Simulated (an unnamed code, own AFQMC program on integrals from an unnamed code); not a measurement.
# ScH₂O+ (singlet): AFQMC on the coupled-cluster ladder at scale of all distances = 1.000, def2-TZVP

How near does AFQMC come to the top of the ladder for ScH₂O+ (singlet)?

Computed with the unnamed code, Gaussian basis, and an in-house AFQMC program on its integrals; all values are calculated. Level: def2-TZVP, frozen cores.

Plan: CCSD(T) on RHF; CCSDT(Q) on RHF; PBE (unrestricted); r2SCAN (unrestricted); PBE0 (unrestricted); B3LYP (unrestricted); wB97M-V (unrestricted); B2PLYP (unrestricted); Phaseless AFQMC, CISD trial on RHF; Phaseless AFQMC, single-determinant trial on RHF; Free-projection AFQMC, CISD trial on RHF; UHF; CCSD(T) on UHF; CCSDT(Q) on UHF; Phaseless AFQMC, CISD trial on UHF.

13 further runs of the same task are left out: 13 that didn't finish.

### Step 1. What is computed

The geometry derives from a PBE0/def2-TZVP stationary point (not a proven minimum). All distances are scaled together.

4 atoms, charge 1, spin multiplicity 1.

Atoms are counted from 1 here; the program's logs count them from 0.

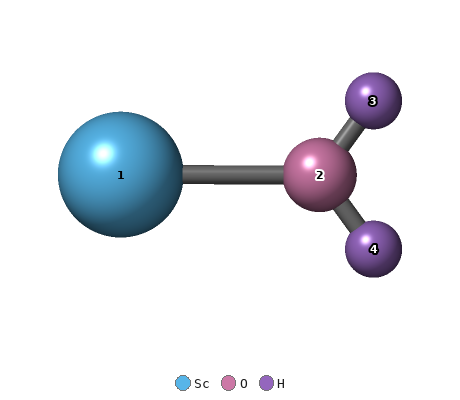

The structure; scandium blue, oxygen pink, hydrogen purple; atoms are numbered from 1 in the order of the file.

### Step 2. CCSD(T) on RHF

Contents of in.yaml:

```yaml
crystal:
  periodic: [false, false, false]
  atoms:
    - {symbol: Sc, position_ang: [0.000000, 0.000000, 0.617143]}
    - {symbol: O, position_ang: [0.000000, 0.000000, -1.476490]}
    - {symbol: H, position_ang: [0.000000, 0.783613, -2.044398]}
    - {symbol: H, position_ang: [0.000000, -0.783613, -2.044398]}
basis:
  gaussian: {orbitals: def2-TZVP}
total_charge: 1
magnetization: {spin_polarized: false}
correlation: {method: ccsd_t, electrons: outside_noble_gas, hamiltonian_folder: ham}
```

The run is started by

```
dft run in.yaml --threads 1 --pin off --events-out ev --progress --plain --max-ram 15360MiB --backend cuda --devices 0, --max-vram 18GiB
```

Log (excerpt; [...] marks lines left out):

```text
Functional definition: HF
  name "HF"
  cite "Fock, Z. Phys. 61, 126 (1930) doi:10.1007/BF01340294"
  parent pbe
[...]
743 factors; integrals over basis functions are off by at most 1.5e-3 eV
[...]
mean field -22737.48059885 eV, -835.5869999897 hartree, gradient 6.4e-7 eV, S^2 0.000000; 10 other end points of the search recorded, 0 dependent functions left out; unrestricted orbitals would lower it
determinant -22737.48059885 eV, -835.5869999897 hartree, with singles and doubles -22745.75214058 eV, -835.8909735418 hartree
determinant -22736.11967152 eV, -835.5369868329 hartree, with singles and doubles -22744.09059429 eV, -835.8299128419 hartree
determinant -22736.11256573 eV, -835.5367257000 hartree, with singles and doubles -22744.13770585 eV, -835.8316441599 hartree
determinant -22735.74754571 eV, -835.5233114618 hartree, with singles and doubles -22743.85138098 eV, -835.8211219148 hartree
determinant -22735.28868679 eV, -835.5064487075 hartree, with singles and doubles -22743.41485779 eV, -835.8050799834 hartree
10 core orbitals not correlated: weight in the atoms' cores, before any rotation towards them, 0.983 or more for the frozen orbitals, at most 0.015 for the correlated occupied ones
reference -22737.48059885 eV, -835.5869999897 hartree; 5, 5 occupied and 73, 73 virtual orbitals, 743 factors
second order -7.68832793 eV of doubles, -0.00000000 eV of singles
cycle   1  -8.17373375 eV  change   -4.4e-1 eV  update   3.3e-2
[...]
cycle  27  -8.23404360 eV  change    3.4e-6 eV  update   5.8e-6
perturbative correction -0.23893587 eV, -0.0087807311 hartree
Total energy: -22745.95357832 eV, -835.8983762421 hartree
```

It took 2.8 s on 1 × NVIDIA H100 80GB HBM3 with 1 thread of AMD EPYC 7R13 (Zen 3), shared host; peak host memory 0.8 GiB.

From the report: correlation -8.4730 eV; T1 0.028; largest double amplitude 0.16.

This run also writes the integrals to the folder ham.

### Step 3. CCSDT(Q) on RHF

Changes to in.yaml since step 2:

```diff
@@ -11,2 +11,2 @@
 magnetization: {spin_polarized: false}
-correlation: {method: ccsd_t, electrons: outside_noble_gas, hamiltonian_folder: ham}
+correlation: {method: ccsdt_q, electrons: outside_noble_gas}
```

The command is unchanged.

Log (excerpt; [...] marks lines left out):

```text
Functional definition: HF
  name "HF"
  cite "Fock, Z. Phys. 61, 126 (1930) doi:10.1007/BF01340294"
  parent pbe
[...]
1381 factors; integrals over basis functions are off by at most 2.2e-7 eV
[...]
mean field -22737.48060718 eV, -835.5870002958 hartree, gradient 2.8e-6 eV, S^2 0.000000; 10 other end points of the search recorded, 0 dependent functions left out; unrestricted orbitals would lower it
determinant -22737.48060718 eV, -835.5870002958 hartree, with singles and doubles -22745.75216762 eV, -835.8909745356 hartree
determinant -22736.11969011 eV, -835.5369875163 hartree, with singles and doubles -22744.09063540 eV, -835.8299143525 hartree
determinant -22736.11258374 eV, -835.5367263620 hartree, with singles and doubles -22744.13774309 eV, -835.8316455282 hartree
determinant -22735.74755833 eV, -835.5233119256 hartree, with singles and doubles -22743.85141202 eV, -835.8211230556 hartree
determinant -22735.28870044 eV, -835.5064492089 hartree, with singles and doubles -22743.41488985 eV, -835.8050811617 hartree
10 core orbitals not correlated: weight in the atoms' cores, before any rotation towards them, 0.983 or more for the frozen orbitals, at most 0.015 for the correlated occupied ones
reference -22737.48060718 eV, -835.5870002958 hartree; 5, 5 occupied and 73, 73 virtual orbitals, 1381 factors
second order -7.68835032 eV of doubles, -0.00000000 eV of singles
cycle   1  -7.87323363 eV  change   -1.8e-1 eV  update   8.4e-2
[...]
cycle  47  -8.47960310 eV  change    2.2e-7 eV  update   1.0e-6
perturbative correction -0.01308673 eV, -0.0004809284 hartree
Total energy: -22745.97329700 eV, -835.8991008904 hartree
```

It took 5.5 s on 1 × NVIDIA H100 80GB HBM3 with 1 thread of AMD EPYC 7R13 (Zen 3), shared host; peak host memory 0.82 GiB.

From the report: correlation -8.4927 eV; T1 0.029; largest double amplitude 0.16.

### Step 4. PBE (unrestricted)

Changes to in.yaml since step 3:

```diff
@@ -10,3 +10,4 @@
 total_charge: 1
-magnetization: {spin_polarized: false}
-correlation: {method: ccsdt_q, electrons: outside_noble_gas}
+magnetization: {spin_polarized: true, initial_magnetization: 0}
+hamiltonian: {xc: {name: PBE}}
+output: {orbitals: {seedname: orbitals}}
```

The run is started by

```
dft run in.yaml --threads 1 --pin off --events-out ev --progress --plain --max-ram 5120MiB --backend cpu
```

Log (excerpt; [...] marks lines left out):

```text
Functional definition: PBE
  name "PBE"
  cite "Perdew, Burke & Ernzerhof, Phys. Rev. Lett. 77, 3865 (1996) doi:10.1103/PhysRevLett.77.3865"
  parent pbe
[...]
687 factors; their error is unknown
[...]
mean field -22764.58676542 eV, -836.5831332382 hartree, gradient 5.2e-6 eV, S^2 0.908561; 23 other end points of the search recorded, 0 dependent functions left out
reference -22764.58681231 eV, -836.5831349612 hartree; 15, 15 occupied and 73, 73 virtual orbitals, 687 factors
Total energy: -22764.58681231 eV, -836.5831349612 hartree
```

It took 71 s on 1 thread of AMD EPYC 7R13 (Zen 3), shared host; peak memory 0.74 GiB.

From the report: ⟨S²⟩ of the determinant 0.909 (pure singlet: 0.00). The determinant is far from a pure spin state, so its energy mixes those of several spin states (harmless only where they are near-degenerate, as at dissociation).

### Step 5. r2SCAN (unrestricted)

Changes to in.yaml since step 4:

```diff
@@ -11,3 +11,2 @@
 magnetization: {spin_polarized: true, initial_magnetization: 0}
-hamiltonian: {xc: {name: PBE}}
-output: {orbitals: {seedname: orbitals}}
+hamiltonian: {xc: {name: r2SCAN}}
```

Same command.

Log (excerpt; [...] marks lines left out):

```text
Functional definition: r2SCAN
  name "r2SCAN"
  cite "Furness, Kaplan, Ning, Perdew & Sun, J. Phys. Chem. Lett. 11, 8208 (2020) doi:10.1021/acs.jpclett.0c02405"
  cite "Furness, Kaplan, Ning, Perdew & Sun, J. Phys. Chem. Lett. 11, 9248 (2020) doi:10.1021/acs.jpclett.0c03077"
  parent r2scan
[...]
687 factors; their error is unknown
[...]
mean field -22770.98792194 eV, -836.8183714014 hartree, gradient 7.1e-6 eV, S^2 0.942517; 6 other end points of the search recorded, 0 dependent functions left out
reference -22770.98794785 eV, -836.8183723536 hartree; 15, 15 occupied and 73, 73 virtual orbitals, 687 factors
Total energy: -22770.98794785 eV, -836.8183723536 hartree
```

Run time: 82 s. Hardware: 1 thread of AMD EPYC 7R13 (Zen 3), shared host; peak memory 1.6 GiB.

From the report: ⟨S²⟩ of the determinant 0.943 (pure singlet: 0.00). The determinant is far from a pure spin state, so its energy mixes those of several spin states (harmless only where they are near-degenerate, as at dissociation).

### Step 6. PBE0 (unrestricted)

Changes to in.yaml since step 5:

```diff
@@ -11,2 +11,3 @@
 magnetization: {spin_polarized: true, initial_magnetization: 0}
-hamiltonian: {xc: {name: r2SCAN}}
+hamiltonian: {xc: {name: PBE0}}
+output: {orbitals: {seedname: orbitals}}
```

The command is unchanged.

Log (excerpt; [...] marks lines left out):

```text
Functional definition: PBE0
  name "PBE0"
  cite "Adamo & Barone, J. Chem. Phys. 110, 6158 (1999) doi:10.1063/1.478522"
  cite "Perdew, Burke & Ernzerhof, Phys. Rev. Lett. 77, 3865 (1996) doi:10.1103/PhysRevLett.77.3865"
  parent pbe
[...]
792 factors; their error is unknown
[...]
mean field -22765.59138837 eV, -836.6200524504 hartree, gradient 7.8e-6 eV, S^2 0.916407; 8 other end points of the search recorded, 0 dependent functions left out
reference -22765.59142354 eV, -836.6200537430 hartree; 15, 15 occupied and 73, 73 virtual orbitals, 792 factors
Total energy: -22765.59142354 eV, -836.6200537430 hartree
```

It took 49 s on 1 thread of AMD EPYC 7R13 (Zen 3), shared host; peak memory 1.6 GiB.

From the report: ⟨S²⟩ of the determinant 0.916 (pure singlet: 0.00). The determinant is far from a pure spin state, so its energy mixes those of several spin states (harmless only where they are near-degenerate, as at dissociation).

### Step 7. B3LYP (unrestricted)

Changes to in.yaml since step 6:

```diff
@@ -11,3 +11,2 @@
 magnetization: {spin_polarized: true, initial_magnetization: 0}
-hamiltonian: {xc: {name: PBE0}}
-output: {orbitals: {seedname: orbitals}}
+hamiltonian: {xc: {name: B3LYP}}
```

The command is unchanged.

Log (excerpt; [...] marks lines left out):

```text
Functional definition: B3LYP
  name "B3LYP"
  cite "Stephens, Devlin, Chabalowski & Frisch, J. Phys. Chem. 98, 11623 (1994) doi:10.1021/j100096a001"
  cite "Becke, Phys. Rev. A 38, 3098 (1988) doi:10.1103/PhysRevA.38.3098"
  cite "Lee, Yang & Parr, Phys. Rev. B 37, 785 (1988) doi:10.1103/PhysRevB.37.785"
  cite "Vosko, Wilk & Nusair, Can. J. Phys. 58, 1200 (1980) doi:10.1139/p80-159"
[...]
792 factors; their error is unknown
[...]
mean field -22773.52094385 eV, -836.9114582395 hartree, gradient 1.3e-6 eV, S^2 0.899414; 14 other end points of the search recorded, 0 dependent functions left out
reference -22773.52115565 eV, -836.9114660232 hartree; 15, 15 occupied and 73, 73 virtual orbitals, 792 factors
Total energy: -22773.52115565 eV, -836.9114660232 hartree
```

Wall time 79 s (1 thread of AMD EPYC 7R13 (Zen 3), shared host); peak memory 1.6 GiB.

From the report: ⟨S²⟩ of the determinant 0.899 (pure singlet: 0.00). The determinant is far from a pure spin state, so its energy mixes those of several spin states (harmless only where they are near-degenerate, as at dissociation).

### Step 8. wB97M-V (unrestricted)

Changes to in.yaml since step 7:

```diff
@@ -11,2 +11,3 @@
 magnetization: {spin_polarized: true, initial_magnetization: 0}
-hamiltonian: {xc: {name: B3LYP}}
+hamiltonian: {xc: {name: wB97M-V}}
+output: {orbitals: {seedname: orbitals}}
```

The command is unchanged.

Log (excerpt; [...] marks lines left out):

```text
Functional definition: wB97M-V
  name "wB97M-V"
  cite "Mardirossian & Head-Gordon, J. Chem. Phys. 144, 214110 (2016) doi:10.1063/1.4952647"
  cite "Becke, J. Chem. Phys. 107, 8554 (1997) doi:10.1063/1.475007"
  cite "Vydrov & Van Voorhis, J. Chem. Phys. 133, 244103 (2010) doi:10.1063/1.3521275"
  # Of w^i u^j: cxij and so on, Table III.
[...]
  gx(w, u) = 1 - cx + cx01*u + cx10*w
  gss(w, u) = css00 + css04*u^4 + css10*w + css20*w^2 + css43*w^4*u^3
  gos(w, u) = cos00 + cos10*w + (cos20 + cos21*u)*w^2 + (cos60 + cos61*u)*w^6
[...]
      + integral(e_c_pw_mod_opposite_spin*gos(b97_w_opposite, b97_u_opposite)) + vv10(b, c)
756 factors; their error is unknown
167 factors; integrals over basis functions are off by at most 9.6e-5 eV
[...]
mean field -22771.06547596 eV, -836.8212214590 hartree, gradient 8.0e-6 eV, S^2 0.770661; 8 other end points of the search recorded, 0 dependent functions left out
reference -22771.06552871 eV, -836.8212233973 hartree; 15, 15 occupied and 73, 73 virtual orbitals, 756 factors
Total energy: -22771.06552871 eV, -836.8212233973 hartree
```

Run time: 3.5 min. Hardware: 1 thread of AMD EPYC 7R13 (Zen 3), shared host; peak memory 1.6 GiB.

From the report: ⟨S²⟩ of the determinant 0.771 (pure singlet: 0.00). The determinant is far from a pure spin state, so its energy mixes those of several spin states (harmless only where they are near-degenerate, as at dissociation).

### Step 9. B2PLYP (unrestricted)

Changes to in.yaml since step 8:

```diff
@@ -11,3 +11,3 @@
 magnetization: {spin_polarized: true, initial_magnetization: 0}
-hamiltonian: {xc: {name: wB97M-V}}
-output: {orbitals: {seedname: orbitals}}
+hamiltonian: {xc: {name: B2PLYP}}
+correlation: {electrons: outside_noble_gas}
```

Launched as before.

Log (excerpt; [...] marks lines left out):

```text
Functional definition: B2PLYP
  name "B2PLYP"
  cite "Grimme, J. Chem. Phys. 124, 034108 (2006) doi:10.1063/1.2148954"
  cite "Becke, Phys. Rev. A 38, 3098 (1988) doi:10.1103/PhysRevA.38.3098"
  cite "Lee, Yang & Parr, Phys. Rev. B 37, 785 (1988) doi:10.1103/PhysRevB.37.785"
[...]
743 factors; integrals over basis functions are off by at most 1.5e-3 eV
[...]
mean field -22762.97299018 eV, -836.5238280919 hartree, gradient 8.4e-9 eV, S^2 0.997399; 10 other end points of the search recorded, 0 dependent functions left out
10 core orbitals not correlated: weight in the atoms' cores, before any rotation towards them, 0.978 or more for the frozen orbitals, at most 0.020 for the correlated occupied ones
reference -22762.97312716 eV, -836.5238331258 hartree; 5, 5 occupied and 73, 73 virtual orbitals, 743 factors
second order -8.56598384 eV of doubles, -0.00000000 eV of singles
Total energy: -22765.28594280 eV, -836.6088275328 hartree
```

Run time: 61 s. Hardware: 1 thread of AMD EPYC 7R13 (Zen 3), shared host; peak memory 1.6 GiB.

From the report: ⟨S²⟩ of the determinant 0.997 (pure singlet: 0.00). The determinant is far from a pure spin state, so its energy mixes those of several spin states (harmless only where they are near-degenerate, as at dissociation).

### Step 10. Phaseless AFQMC, CISD trial on RHF

It reads the integrals that the CCSD(T) run on this determinant wrote.

The run is started by

```
afqmc ham --method phaseless --trial cisd --walkers 4000 --populations 20 --least-time 60 --time-step 0.005 --steps-per-block 50 --equilibration-blocks 40 --max-blocks 4000 --target-error 0.00019 --factor-cut 1e-05 --seed 3048 --release-times 0.24,0.6,1.2,2,3,4.2 --release-step 0.04 --release-every 3 --taylor-order 6
```

Log:

```text
orbitals 78  electrons 5 5  factors 613 of 743
reference energy -835.58699999 Eh
CCSD correlation -0.30259552 Eh in 27 cycles, weight of the determinant in the CISD state 0.8317
energy of the start -835.889584 Eh
 block  time / (1/Eh)  mean weight  energy / Eh
     1     0.250  1.0002  -835.888670
     2     0.500  1.0001  -835.891587
     3     0.750  1.0001  -835.893740
     4     1.000  0.9999  -835.894648
     5     1.250  0.9998  -835.895230
     6     1.500  0.9999  -835.895945
     7     1.750  0.9999  -835.896558
     8     2.000  0.9998  -835.897068
     9     2.250  0.9996  -835.897317
    10     2.500  0.9997  -835.897707
    11     2.750  1.0001  -835.898932
    16     4.000  0.9999  -835.898172
    21     5.250  0.9994  -835.899268
    26     6.500  0.9991  -835.897150
    31     7.750  1.0000  -835.898597
    36     9.000  1.0002  -835.899551
    41    10.250  1.0004  -835.900139
    46    11.500  1.0005  -835.898312
    51    12.750  0.9996  -835.897576
    56    14.000  1.0002  -835.899784
    61    15.250  1.0001  -835.900315
    66    16.500  1.0001  -835.898483
    71    17.750  1.0000  -835.897037
    76    19.000  0.9997  -835.899368
    81    20.250  0.9995  -835.897620
    86    21.500  0.9995  -835.897682
    91    22.750  0.9996  -835.901554
    96    24.000  1.0000  -835.898724
   101    25.250  1.0002  -835.898547
   106    26.500  0.9999  -835.896644
   111    27.750  1.0000  -835.899811
   116    29.000  0.9996  -835.900982
   121    30.250  0.9996  -835.899631
   126    31.500  1.0003  -835.899247
   131    32.750  1.0001  -835.898300
   136    34.000  1.0001  -835.898903
   141    35.250  1.0006  -835.898232
   146    36.500  1.0000  -835.899164
   151    37.750  0.9998  -835.900551
   156    39.000  1.0003  -835.896745
   161    40.250  1.0000  -835.897534
   166    41.500  1.0001  -835.899445
   171    42.750  0.9996  -835.901819
   176    44.000  0.9997  -835.898210
   181    45.250  1.0000  -835.897698
   186    46.500  0.9999  -835.900411
   191    47.750  1.0002  -835.898237
   196    49.000  1.0004  -835.898845
   201    50.250  0.9999  -835.898102
   206    51.500  0.9998  -835.898054
   211    52.750  0.9993  -835.899217
   216    54.000  1.0004  -835.896701
error from the spread of 20 populations
released: time / (1/Eh)  energy / Eh  error  mean overlap
  0.24  -835.898995  0.000165  0.9964
  0.60  -835.898901  0.000138  0.9900
  1.20  -835.899259  0.000192  0.9794
  2.00  -835.899181  0.000297  0.9664
  3.00  -835.899935  0.000768  0.9526
  4.20  -835.900016  0.001066  0.9237
energy -835.898947 +/- 0.000139 Eh
```

Energy -22745.9691 ± 0.0038 eV. Caveats: constraint bias not in the error.

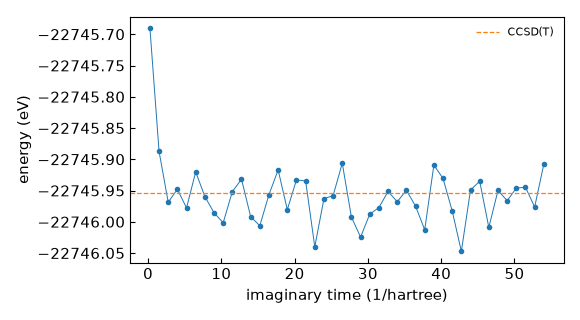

Block energies along the walk.

### Step 11. Phaseless AFQMC, single-determinant trial on RHF

It reads the integrals that the CCSD(T) run on this determinant wrote.

The run is started by

```
afqmc ham --method phaseless --trial hf --walkers 4000 --populations 20 --least-time 40 --time-step 0.005 --steps-per-block 20 --equilibration-blocks 160 --max-blocks 4000 --target-error 0.0009500000000000001 --factor-cut 1e-05 --seed 2838 --taylor-order 6
```

Log:

```text
orbitals 78  electrons 5 5  factors 613 of 743
reference energy -835.58699999 Eh
CCSD correlation -0.30259552 Eh in 27 cycles, weight of the determinant in the CISD state 0.8317
energy of the start -835.587000 Eh
 block  time / (1/Eh)  mean weight  energy / Eh
     1     0.100  1.0022  -835.697325
     2     0.200  1.0029  -835.756082
     3     0.300  1.0024  -835.790183
     4     0.400  1.0021  -835.819768
     5     0.500  1.0023  -835.837290
     6     0.600  1.0011  -835.846606
     7     0.700  1.0007  -835.851064
     8     0.800  1.0003  -835.853630
     9     0.900  1.0005  -835.864800
    10     1.000  1.0006  -835.868262
    19     1.900  1.0006  -835.878179
    28     2.800  1.0003  -835.885489
    37     3.700  0.9996  -835.895948
    46     4.600  1.0002  -835.893820
    55     5.500  0.9997  -835.902260
    64     6.400  1.0002  -835.899822
    73     7.300  1.0004  -835.900077
    82     8.200  0.9994  -835.908655
    91     9.100  1.0000  -835.903041
   100    10.000  1.0003  -835.894536
   109    10.900  0.9997  -835.893865
   118    11.800  1.0001  -835.902574
   127    12.700  1.0002  -835.901101
   136    13.600  0.9999  -835.899085
   145    14.500  1.0002  -835.896605
   154    15.400  1.0000  -835.903066
   163    16.300  0.9992  -835.894479
   172    17.200  0.9999  -835.898041
   181    18.100  0.9996  -835.903734
   190    19.000  1.0005  -835.911897
   199    19.900  1.0002  -835.904176
   208    20.800  0.9999  -835.907982
   217    21.700  1.0002  -835.894164
   226    22.600  1.0000  -835.905700
   235    23.500  1.0003  -835.906859
   244    24.400  1.0001  -835.905754
   253    25.300  1.0000  -835.901777
   262    26.200  1.0004  -835.901773
   271    27.100  1.0003  -835.903413
   280    28.000  1.0000  -835.907444
   289    28.900  1.0003  -835.908276
   298    29.800  0.9997  -835.905556
   307    30.700  0.9999  -835.903017
   316    31.600  1.0000  -835.907928
   325    32.500  0.9996  -835.898611
   334    33.400  0.9999  -835.899644
   343    34.300  0.9999  -835.903475
   352    35.200  1.0005  -835.901875
   361    36.100  0.9994  -835.905096
   370    37.000  1.0001  -835.906049
   379    37.900  1.0000  -835.903581
   388    38.800  1.0002  -835.902280
   397    39.700  1.0002  -835.900122
error from the spread of 20 populations
energy -835.903487 +/- 0.001043 Eh
```

Energy -22746.0927 ± 0.0284 eV. Caveats: constraint bias not in the error.

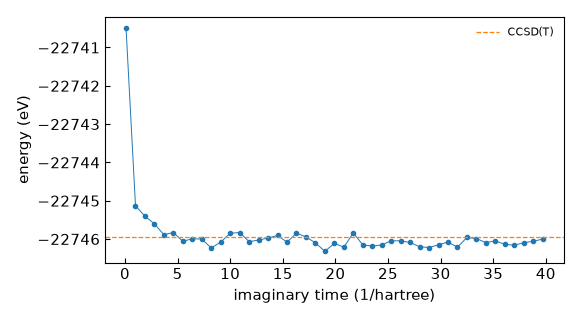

Block energies along the walk.

### Step 12. Free-projection AFQMC, CISD trial on RHF

It reads the integrals that the CCSD(T) run on this determinant wrote.

The run is started by

```
afqmc ham --method free --trial cisd --walkers 4000 --time-step 0.03 --max-blocks 4000 --target-error 0.00038 --factor-cut 1e-05 --seed 9094 --times 0,0.21,0.42,0.81,1.2,1.8,2.4,3 --taylor-order 8
```

Log:

```text
orbitals 78  electrons 5 5  factors 613 of 743
reference energy -835.58699999 Eh
CCSD correlation -0.30259552 Eh in 27 cycles, weight of the determinant in the CISD state 0.8317
repeat  energy at the last time / Eh  error
    10  -835.899738  0.000599
    20  -835.899472  0.000335
    30  -835.899194  0.000268
time / (1/Eh)  energy / Eh  error  mean overlap
  0.00  -835.889607  0.000166  1.2024
  0.21  -835.895513  0.000108  1.1996
  0.42  -835.897095  0.000143  1.1988
  0.81  -835.898342  0.000111  1.1929
  1.20  -835.898674  0.000166  1.1919
  1.80  -835.898911  0.000170  1.1916
  2.40  -835.899078  0.000239  1.1948
  3.00  -835.899204  0.000259  1.1935
energy -835.899204 +/- 0.000259 Eh
```

Energy -22745.9761 ± 0.0070 eV. Caveats: remainder of the start not in the error.

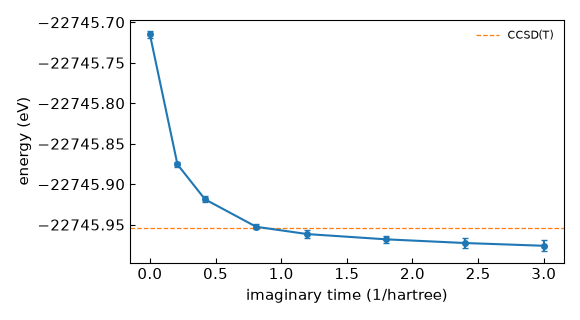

Energy against projection time, with error bars.

(Continued in part 2 of 2.)
